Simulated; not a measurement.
# Zn_C in C (Fd-3m), charge −1

Wanted: the geometry of Zn_C at charge −1 in C (Fd-3m), and the states that it brings. We take a cell of 128 host atoms with 1 C taken out and 1 Zn put in.

Program: an electronic-structure code. Level of theory: plane-wave PAW DFT, PBEsol; relaxation and single points of a defect supercell at fixed charge in a uniform background. Results are calculated unless marked as measured.

## Step 1: The structure

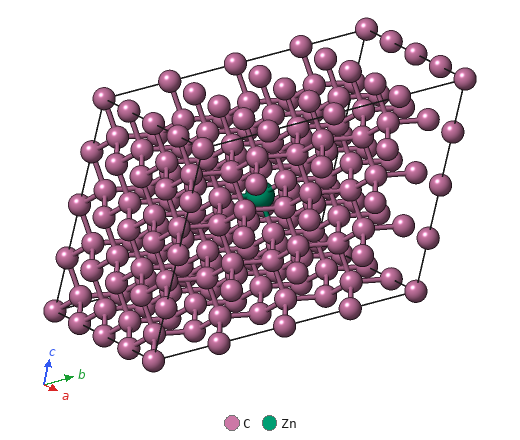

Start, viewed slightly off an axis; carbon pink, zinc teal. Bonds to atoms that aren't drawn are left out. Some periodic images of atoms are drawn too.

The cell holds 128 atoms: 127 C and 1 Zn. Cell: a = 10.052 Å, b = 10.052 Å, c = 10.052 Å, α = 60.0°, β = 60.0°, γ = 60.0°. It derives from C (space group Fd-3m). Nearest the centre at fractional (0.500, 0.500, 0.500): Zn85 at 0.00 Å, C86 at 1.54 Å, C54 at 1.54 Å, C78 at 1.54 Å, C84 at 1.54 Å, C53 at 2.51 Å, C55 at 2.51 Å, C83 at 2.51 Å. The cell carries charge −1.

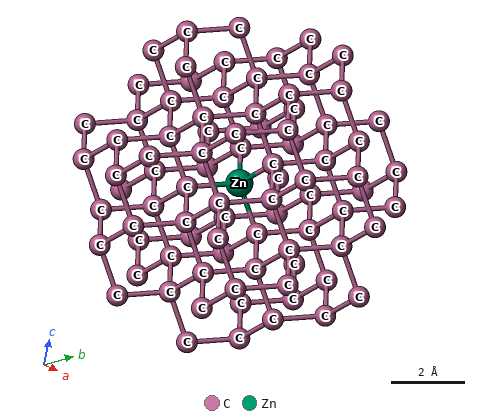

The atoms within 5 Å of the centre.

Screening for the image-charge correction: ε∞ = 5.87, ε0 = 5.87, from a response run on this crystal (DFPT, PBEsol) at that run's own cell.

The cell's shortest repeat is 10.1 Å.

Spin is on, and the cell's moment is fixed at 1 μB.

## Step 2: Relaxation, PBEsol

Random displacements of about 0.05 Å break the site symmetry at the start, so that the relaxation can reach a distorted minimum if there is one. Forces are taken at one point at (¼, ¼, ¼). The cell holds 1 electron more than the neutral one, with a uniform background that keeps it neutral on the whole. The electron count is odd, so at least one spin is unpaired; this run locks the moment at 1 μB.

Contents of qm1_M1.relax/input.yaml:

```yaml
crystal:
  lattice:
    - [0.0, 1.77688093, 1.77688093]
    - [1.77688093, 0.0, 1.77688093]
    - [1.77688093, 1.77688093, 0.0]
  atoms:
    - { symbol: C, position: [0.0, 0.0, 0.0] }
    - { symbol: C, position: [0.25, 0.25, 0.25] }
  supercell: [4, 4, 4]
  defects: [{ substitution: { at: 84, symbol: Zn } }]
total_charge: -1
basis:
  ecutwfc: 420
  xc_grid: 2
hamiltonian:
  xc: pbesol
  pseudopotentials: { kind: paw, paw: { folder: soft_1 }, xc_functional: pbe }
kpoints:
  mp_grid: { grid: [1, 1, 1], shift: [0.25, 0.25, 0.25] }
magnetization:
  spin_polarized: true
  initial_magnetization: 1
  spin_locking: { lock_magnetization: hard }
scf:
  occupations: { method: fixed }
  max_iter: 80
output:
  forces: true
  charged_corrections: { epsilon: 5.87, static_epsilon: 5.87 }
relax:
  f_tol: 0.02
  max_steps: 80
  random_displacement: { amplitude: 0.05, seed: 9096 }
checkpoint:
  write: "../qm1_M1.relax.run"
  compress: false
  write_wavefunctions: true
  write_every: 100000
```

On the command line:

```bash
dft run input.yaml --threads 4 --pin off --max-ram 15073MiB --backend cpu --events-out ev --progress --plain --runs-dir out
```

Numbers of over 12 decimals in the logs are rounded to 6 here.

What it wrote:

```text
[... repeated set-up lines and file paths are left out, and long positions are rounded to six places ...]
Engine: dft, aarch64-unknown-linux-gnu
Pseudopotentials: kind: paw
Pseudopotential: C, paw, valence charge 4, recommended cutoff 420 eV (normal), soft_1/C.paw
Pseudopotential: Zn, paw, valence charge 12, recommended cutoff 420 eV (normal), soft_1/Zn.paw
Functional definition: PBEsol
  exchange = pbesol_x
  correlation = pbesol_c
Crystal: 128 atoms, lattice volume = 718.100 Å³
Basis set: ecut = 420 eV, 14163 PW (Γ), exchange–correlation on 144×144×144 points (8 copies of the dense FFT grid, shifted against one another)
Bands: 389, of which v1, the nominal top of the filled ones, is band 261 counted from 1 (260 counted from 0)
Symmetry: 1 space group operations
k-points: 1
Non-local potential: C, projectors of the file, l = 0: 2, l = 1: 2, l = 2: 1
Non-local potential: Zn, projectors of the file, l = 0: 2, l = 1: 2, l = 2: 3, l = 3: 1
PAW form: soft (Blöchl's): semilocal exchange-correlation on the pseudo side does not see the compensation charge
PAW frozen core: C, regenerated for the run's functional, and the local potential with it (the file was generated under x = pbe(κ = 0.804, μ = 0.219515), c = pbe(β = 0.066725))
PAW frozen core: Zn, regenerated for the run's functional, and the local potential with it (the file was generated under x = pbe(κ = 0.804, μ = 0.219515), c = pbe(β = 0.066725))
PAW one-centre angular grid: C, 110 points (default); XC on 64 Gauss nodes
PAW one-centre angular grid: Zn, 590 points (default); XC on 64 Gauss nodes
Initial density: superposition of atomic densities (chi_scale 0.1, normalization cell, long waves kept (reshape's long-wave potential 0.37 eV rms))
Starting moments: Σ|m| = 1 μB on 128 of 128 sites
Initial wavefunctions: pseudopotential atomic-orbital guess
Functional: x = pbesol(κ = 0.804, μ = 0.123457), c = pbesol(β = 0.046)
SCF iter   1: F=—  HF=-34609.305820 eV  |F-HF|=—  |Δ(HF+E_count)|=         —  Δρ=7.24e-2 (↑7.24e-2 ↓7.15e-2)  dr2=1.27e2  dr2_m=1.24e-2  M=1.000 μB ∫|m|=1.002 μB  β_m=0.30  ethr=3.10e-3  ⟨swp⟩=5.0  Hψ=2986  notcnv=0  defer=244
preconditioner: auto → Resta (q_TF=auto, 2.586 Å⁻¹)  ε∞=4.4  [insulator: Δε(μ)=0.018 eV  Ē_g=17.272 eV  n_scr=180 (ndim 8)  ℏωp=31.6 eV  f_vac=0.000  ε∞_Penn≈4.4]
spin=Collinear: Resta preconditioning applied to the charge; magnetization (m = ρ↑ − ρ↓) channel mixes plain (no charge-response kernel on spin).
SCF iter   2: F=—  HF=-34587.442093 eV  |F-HF|=—  |Δ(HF+E_count)|=    2.19e1  Δρ=5.17e-2 (↑5.17e-2 ↓5.12e-2)  dr2=5.88e1  dr2_m=8.34e-2  M=1.000 μB ∫|m|=1.013 μB  β_m=0.63  ethr=3.10e-3  ⟨swp⟩=3.5  Hψ=1135  notcnv=0  defer=246
SCF iter   3: F=—  HF=-34567.452752 eV  |F-HF|=—  |Δ(HF+E_count)|=    2.00e1  Δρ=1.88e-2 (↑1.42e-2 ↓1.88e-2)  dr2=6.27e0  dr2_m=9.52e-2  M=1.000 μB ∫|m|=1.085 μB  β_m=0.55  ethr=3.10e-3  ⟨swp⟩=3.5  Hψ=1424  notcnv=0  defer=246
SCF iter   4: F=—  HF=-34565.764385 eV  |F-HF|=—  |Δ(HF+E_count)|=    1.69e0  Δρ=5.65e-3 (↑4.58e-3 ↓5.65e-3)  dr2=4.14e-1  dr2_m=1.21e-2  M=1.000 μB ∫|m|=1.112 μB  β_m=0.53  ethr=1.20e-3  ⟨swp⟩=5.0  Hψ=1371  notcnv=0  defer=253
SCF iter   5: F=—  HF=-34565.732154 eV  |F-HF|=—  |Δ(HF+E_count)|=   3.22e-2  Δρ=2.16e-3 (↑2.15e-3 ↓2.16e-3)  dr2=5.39e-2  dr2_m=3.36e-3  M=1.000 μB ∫|m|=1.094 μB  β_m=0.71  ethr=7.95e-5  ⟨swp⟩=3.5  Hψ=1161  notcnv=0  defer=253
SCF iter   6: F=—  HF=-34565.771294 eV  |F-HF|=—  |Δ(HF+E_count)|=   3.91e-2  Δρ=8.52e-4 (↑6.96e-4 ↓8.52e-4)  dr2=1.16e-2  dr2_m=2.84e-4  M=1.000 μB ∫|m|=1.088 μB  β_m=0.69  ethr=1.03e-5  ⟨swp⟩=3.5  Hψ=1095  notcnv=0  defer=253
SCF iter   7: F=—  HF=-34565.773208 eV  |F-HF|=—  |Δ(HF+E_count)|=   1.91e-3  Δρ=2.08e-4 (↑2.08e-4 ↓1.29e-4)  dr2=3.32e-4  dr2_m=3.90e-5  M=1.000 μB ∫|m|=1.088 μB  β_m=0.68  ethr=2.22e-6  ⟨swp⟩=3.0  Hψ=1116  notcnv=0  defer=253
SCF iter   8: F=—  HF=-34565.772508 eV  |F-HF|=—  |Δ(HF+E_count)|=   7.00e-4  Δρ=6.67e-5 (↑5.29e-5 ↓6.67e-5)  dr2=4.08e-5  dr2_m=8.14e-6  M=1.000 μB ∫|m|=1.088 μB  β_m=0.84  ethr=6.38e-8  ⟨swp⟩=3.5  Hψ=1456  notcnv=0  defer=253
SCF iter   9: F=—  HF=-34565.772542 eV  |F-HF|=—  |Δ(HF+E_count)|=   3.48e-5  Δρ=4.69e-5 (↑2.61e-5 ↓4.69e-5)  dr2=3.13e-5  dr2_m=1.43e-6  M=1.000 μB ∫|m|=1.088 μB  β_m=0.70  ethr=1.92e-9  ⟨swp⟩=6.5  Hψ=2631  notcnv=0
SCF iter  10: F=-34565.772536 eV  HF=-34565.772537 eV  |F-HF|=1.63e-6  |Δ(HF+E_count)|=   5.09e-6  Δρ=1.20e-5 (↑1.04e-5 ↓1.20e-5)  dr2=2.39e-6  dr2_m=5.07e-8  M=1.000 μB ∫|m|=1.088 μB  ethr=1.92e-9  ⟨swp⟩=4.0  Hψ=2417  notcnv=0
SCF 1 converged in 10 iterations: F = -34565.772536 eV  dr2 = 2.39e-6
  greatest PAW one-centre occupation: 0.983 electrons in one spin orbital (limit 2), on the Zn atom at site 84 (counted from 0), in its partial waves of l = 2
relax step   1: F+E_penalty+E_count = -34565.77253568 eV  Δ(F+E_penalty+E_count) = +0.000e0 eV  max|allowed force component| = 1.153e1 eV/Å  Δτ_max = 0.0000 Å  (10 SCF iters, dr2 threshold 1.00e-5 eV, accepted)
[... the SCF cycles and remarks between the steps are left out from here to the last step ...]
relax step   2: F+E_penalty+E_count = -34576.27424375 eV  Δ(F+E_penalty+E_count) = -1.050e1 eV  max|allowed force component| = 4.855e0 eV/Å  Δτ_max = 0.1308 Å  (7 SCF iters, dr2 threshold 1.00e-4 eV, accepted)
relax step   3: F+E_penalty+E_count = -34578.69211589 eV  Δ(F+E_penalty+E_count) = -2.418e0 eV  max|allowed force component| = 1.850e0 eV/Å  Δτ_max = 0.2000 Å  (12 SCF iters, dr2 threshold 1.00e-4 eV, accepted)
relax step   4: F+E_penalty+E_count = -34578.93210107 eV  Δ(F+E_penalty+E_count) = -2.400e-1 eV  max|allowed force component| = 1.459e0 eV/Å  Δτ_max = 0.1010 Å  (8 SCF iters, dr2 threshold 1.00e-4 eV, accepted)
relax step   5: F+E_penalty+E_count = -34579.03792320 eV  Δ(F+E_penalty+E_count) = -1.058e-1 eV  max|allowed force component| = 3.783e-1 eV/Å  Δτ_max = 0.0544 Å  (6 SCF iters, dr2 threshold 1.00e-4 eV, accepted)
relax step   6: F+E_penalty+E_count = -34578.93940698 eV  Δ(F+E_penalty+E_count) = +9.852e-2 eV  max|allowed force component| = 8.385e-1 eV/Å  Δτ_max = 0.0496 Å  (7 SCF iters, dr2 threshold 9.62e-6 eV, rejected (line search))
relax step   7: F+E_penalty+E_count = -34579.04907245 eV  Δ(F+E_penalty+E_count) = -1.115e-2 eV  max|allowed force component| = 1.411e-1 eV/Å  Δτ_max = 0.0235 Å  (10 SCF iters, accepted)
relax step   8: F+E_penalty+E_count = -34579.05009275 eV  Δ(F+E_penalty+E_count) = -1.020e-3 eV  max|allowed force component| = 5.524e-2 eV/Å  Δτ_max = 0.0067 Å  (7 SCF iters, dr2 threshold 1.34e-6 eV, accepted)
relax step   9: F+E_penalty+E_count = -34579.05027502 eV  Δ(F+E_penalty+E_count) = -1.823e-4 eV  max|allowed force component| = 2.089e-2 eV/Å  Δτ_max = 0.0014 Å  (6 SCF iters, dr2 threshold 4.25e-7 eV, accepted)
SCF iter   1: F=—  HF=-34579.051016 eV  |F-HF|=—  |Δ(HF+E_count)|=         —  Δρ=6.58e-5 (↑3.03e-5 ↓6.58e-5)  dr2=6.15e-5  dr2_m=5.96e-6  M=1.000 μB ∫|m|=1.096 μB  β_m=0.30  ethr=5.51e-8  ⟨swp⟩=5.5  Hψ=1479  notcnv=0  defer=241
SCF iter   2: F=—  HF=-34579.050310 eV  |F-HF|=—  |Δ(HF+E_count)|=   7.05e-4  Δρ=2.64e-5 (↑2.18e-5 ↓2.64e-5)  dr2=1.00e-5  dr2_m=7.87e-7  M=1.000 μB ∫|m|=1.096 μB  β_m=0.33  ethr=1.18e-8  ⟨swp⟩=2.5  Hψ=890  notcnv=0  defer=241
SCF iter   3: F=—  HF=-34579.050309 eV  |F-HF|=—  |Δ(HF+E_count)|=   1.11e-6  Δρ=1.72e-5 (↑1.48e-5 ↓1.72e-5)  dr2=3.40e-6  dr2_m=4.06e-7  M=1.000 μB ∫|m|=1.096 μB  β_m=0.43  ethr=1.92e-9  ⟨swp⟩=2.5  Hψ=789  notcnv=0  defer=241
SCF iter   4: F=—  HF=-34579.050309 eV  |F-HF|=—  |Δ(HF+E_count)|=   4.62e-7  Δρ=5.50e-6 (↑5.50e-6 ↓5.07e-6)  dr2=2.94e-7  dr2_m=3.27e-8  M=1.000 μB ∫|m|=1.096 μB  β_m=0.54  ethr=6.52e-10  ⟨swp⟩=2.5  Hψ=825  notcnv=0  defer=241
iter 5 did not close the SCF: its close was put off for a magnetic moment that had not settled (scf_convergence_deferred on its scf_iter line)
SCF iter   5: F=-34579.050309 eV  HF=-34579.050309 eV  |F-HF|=5.21e-9  |Δ(HF+E_count)|=   2.58e-8  Δρ=9.50e-7 (↑8.24e-7 ↓9.50e-7)  dr2=1.37e-8  dr2_m=1.64e-9  M=1.000 μB ∫|m|=1.096 μB  β_m=0.69  ethr=1.92e-11  ⟨swp⟩=5.0  Hψ=2080  notcnv=0
SCF iter   6: F=-34579.050309 eV  HF=-34579.050309 eV  |F-HF|=3.32e-9  |Δ(HF+E_count)|=  8.51e-10  Δρ=4.96e-7 (↑3.58e-7 ↓4.96e-7)  dr2=2.99e-9  dr2_m=2.39e-10  M=1.000 μB ∫|m|=1.096 μB  ethr=2.62e-12  ⟨swp⟩=1.0  Hψ=1701  notcnv=0
SCF 10 converged in 6 iterations: F = -34579.050309 eV  dr2 = 2.99e-9
relax step  10: F+E_penalty+E_count = -34579.05030872 eV  Δ(F+E_penalty+E_count) = -3.370e-5 eV  max|allowed force component| = 9.792e-3 eV/Å  Δτ_max = 0.0011 Å  (6 SCF iters, accepted)
NSCF: frozen V_eff on 1 k-points
the band table was solved once a step of the walk had ended and its energy, with any forces and stress, was formed, with the checks that follow a solve (3561 applications of the Hamiltonian). They found nothing against the state; [...]
SCF converged after 6 iterations
Stability checked in part: among states of this total moment the steps that led to this state did not find it unstable. No probe was made; neither looks for a lower state of another moment (fixed_total_moment; see scf.lower_state_search)
Magnetization: 1.0000 μB (261.0000 up, 260.0000 down)
Absolute magnetization: 1.0992 μB (∫|ρ↑−ρ↓|, with the PAW one-centre terms)
Spin contamination: 0.0012 ħ² per cell (⟨S²⟩ above its minimum at these occupations)
Per-site moments (μB) at R_I (Å): [(-3.18485980044919e-5, 0.634507), (0.000459446, 0.634231), (-9.41298079163003e-5, 0.634120), [... 125 left out ...]
Free energy (F): -34579.050309 eV
Harris-Foulkes:  -34579.050309 eV  (|F-HF|=3.32e-9)
Internal energy: -34579.050309 eV  (E = F + TS)
E sigma→0 (E₀):  -34579.050309 eV
Fermi energy:    15.111349 (↑ 14.946910, ↓ 15.111349) eV
--- Per-component energies (eV) ---
  E_band       = 2435.647119
  E_kinetic    = 11667.004006
  E_local      = -8861.365480  (includes V_loc(G=0)·N_el)
  E_nonlocal   = 3742.797967
  E_hartree    = 2428.708509
  E_xc         = -6131.337037
  E_vxc        = -7552.753729  (∫ρ·V_xc dr)
  E_paw        = -14066.958195  (= ΣΔE_a)
  E_vpaw       = -1417.452830  (= ΣTr[D̂ρ^β])
  E_aug_tail   = 0.002341  (compensation charges beyond the density's cutoff)
  E_ewald      = -23361.379537
  E_core_change = 3.477118  (= ΣΔE_core)
  E_smearing   = -0.000000  (= −TS)
  E_closure    = 0.000000  (closes the sum)
  E_deformation_potential = -21.965162  (in the stress; not in F)
  Σ components = -34579.050309   (vs F -34579.050309, Δ=0.00e0)
--- Forces (eV/Å), atoms counted from 1 ---
  atom   1  C      0.00002496     0.00019409     0.00025620
  atom   2  C      0.00027649     0.00018419     0.00002886
  [... 50 atoms left out ...]
  atom  53  C      0.00059713     0.00068832     0.00071963
  atom  54  C     -0.00197222    -0.00227758     0.00210233
  atom  55  C     -0.00017205     0.00051107    -0.00011790
  [... 5 atoms left out ...]
  atom  61  C      0.00019298    -0.00056244    -0.00151638
  [... 16 atoms left out ...]
  atom  78  C     -0.00181570     0.00020991     0.00764682
  atom  79  C     -0.00043736     0.00027087    -0.00056526
  [... 4 atoms left out ...]
  atom  84  C     -0.00115431     0.00355151     0.00003375
  atom  85  Zn     0.00979224    -0.00036185    -0.00496782
  atom  86  C     -0.00326698     0.00143080     0.00292295
  atom  87  C     -0.00279681    -0.00219468    -0.00296772
  [... 41 atoms left out ...]
  max |Σ_I F_I| component: 9.17e-6 eV/Å
--- Charged-cell corrections in eV (Makov–Payne, q = -1.000 e, ε = 5.870) ---
  F (periodic)     = -34579.050309  (uncorrected; the corrections below are reported, never added to it)
  E_corr1          = +0.395605  (monopole, q²α_M/2εL)
  F Makov-Payne    = -34578.654704  (F + E_corr1; no measured alignment; for a localised charge, not one spread in a band: unchecked)
  no potential alignment in this run, which stands beside a crystal: run the host's input off dft write-host-input, and read the two finished runs by dft place-levels (neither reads a slab, a wire or a sheet, whose cell leaves a vacuum)
--- Band table (eV) ---
  k-point 0 ↑: bands = ["-7.9806", "-7.1167", "-6.5777", "-6.5652", [... 381 left out ...] "24.5610", "24.5873", "24.6190", "24.6423"]
  k-point 0 ↓: bands = ["-7.9736", "-7.1095", "-6.5676", "-6.5580", [... 381 left out ...] "24.5682", "24.5949", "24.6336", "24.6528"]
--- Relaxed structure (10 steps of the walk, 9 accepted, 0 SCFs on fresh bases) ---
  F+E_penalty+E_count = -34579.05030872 eV   max|allowed force component| = 9.792e-3 eV/Å
  atoms:
    - { symbol: C, position: [-0.000184, 0.000159, -0.000166] }
    - { symbol: C, position: [0.062237, 0.062799, 0.062474] }
    [... 50 atoms left out ...]
    - { symbol: C, position: [0.244655, 0.500909, 0.500591] }
    - { symbol: C, position: [0.282736, 0.570890, 0.570615] }
    - { symbol: C, position: [0.247197, 0.500121, 0.750933] }
    [... 5 atoms left out ...]
    - { symbol: C, position: [0.247222, 0.751234, 0.499800] }
    [... 16 atoms left out ...]
    - { symbol: C, position: [0.569354, 0.282320, 0.575530] }
    - { symbol: C, position: [0.501332, 0.242952, 0.753924] }
    [... 4 atoms left out ...]
    - { symbol: C, position: [0.569389, 0.575838, 0.281978] }
    - { symbol: Zn, position: [0.503422, 0.499448, 0.499066] }
    - { symbol: C, position: [0.573854, 0.572328, 0.572019] }
    - { symbol: C, position: [0.502525, 0.501509, 0.751688] }
    [... 41 atoms left out ...]
```

The job ended after 5.9 min (4 threads of Arm Neoverse V1, shared host; peak memory 3.4 GiB).

The steps of the relaxation:

| step | energy less that of the first step (eV) | largest force component (eV/Å) |
| --- | --- | --- |
| 1 | 0.0000 | 11.5337 |
| 2 | -10.5017 | 4.8549 |
| 3 | -12.9196 | 1.8504 |
| 4 | -13.1596 | 1.4592 |
| 5 | -13.2654 | 0.3783 |
| 6 | -13.1669 | 0.8385 |
| 7 | -13.2765 | 0.1411 |
| 8 | -13.2776 | 0.0552 |
| 9 | -13.2777 | 0.0209 |
| 10 | -13.2778 | 0.0098 |

Relaxation step 6 was tried and not accepted.

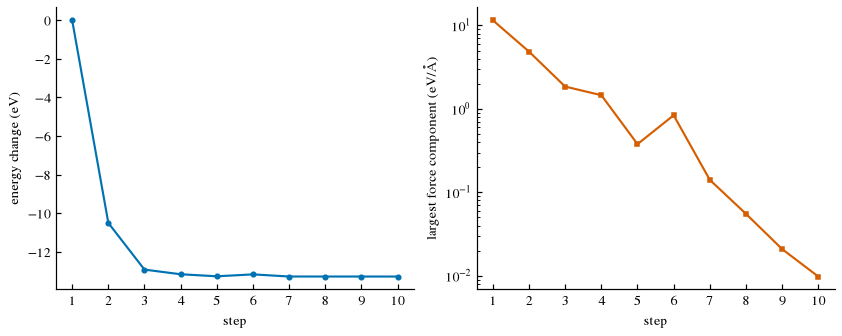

Energy and largest force along the relaxation.

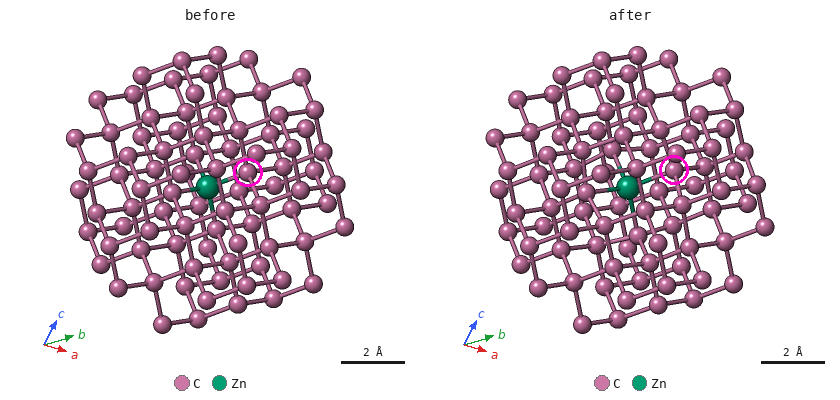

Before and after: the atoms that start within 5 Å of the centre. C86, which moves most, is ringed if it is among them.

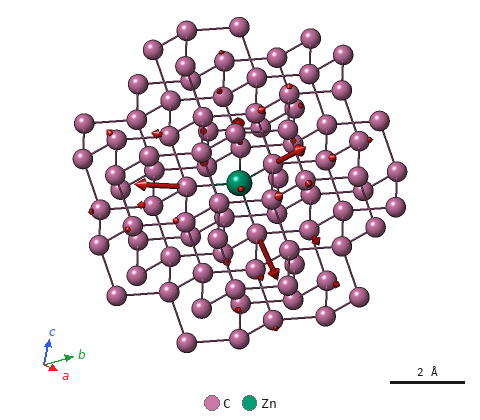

Displacements in the relaxation from the typed sites near the centre, exaggerated; the longest in the cell stands for 0.25 Å.

The atoms that moved most (Å, from the sites as typed, ahead of the random displacement):

| atom | dx | dy | dz | length |
| --- | --- | --- | --- | --- |
| C86 | 0.137 | 0.150 | 0.150 | 0.253 |
| C84 | -0.123 | -0.166 | 0.143 | 0.251 |
| C78 | -0.122 | 0.143 | -0.166 | 0.251 |
| C54 | 0.117 | -0.152 | -0.153 | 0.245 |
| C91 | -0.023 | -0.041 | 0.039 | 0.061 |
| C79 | -0.023 | 0.039 | -0.041 | 0.061 |
| C117 | 0.028 | 0.035 | 0.035 | 0.057 |
| C87 | 0.022 | 0.032 | 0.028 | 0.048 |

The largest force component ends at 0.0098 eV/Å, within the tolerance of 0.02 eV/Å. The energy fell by 13.28 eV, counted from the randomly displaced start.

Neighbours of Zn85 at the end:

| atom | distance (Å) |
| --- | --- |
| C86 | 1.775 |
| C84 | 1.783 |
| C78 | 1.783 |
| C54 | 1.812 |
| C109 | 2.516 |
| C115 | 2.516 |
| C117 | 2.536 |
| C93 | 2.545 |
| C87 | 2.545 |
| C61 | 2.553 |
| C55 | 2.554 |
| C83 | 2.556 |
| C77 | 2.557 |
| C91 | 2.570 |
| C79 | 2.570 |
| C53 | 2.586 |

(Part 1 of 2 ends here.)

[Logs are printed without paths, hosts, clocks, repeated set-up lines and the standing remarks that a program may print on its own settings, such as how far it seeks lower states.]

[Hosts, paths, dates, database ids (printed as entryN), source tags and the programs' standing remarks are cut or masked in the printed files.]

[A defect's name tells the site on which it was built; relaxed atoms can leave that site.]

[For some hosts the program warned that the k-mesh of the response run may be too coarse for force constants and the static dielectric constant; such warnings are not shown here.]
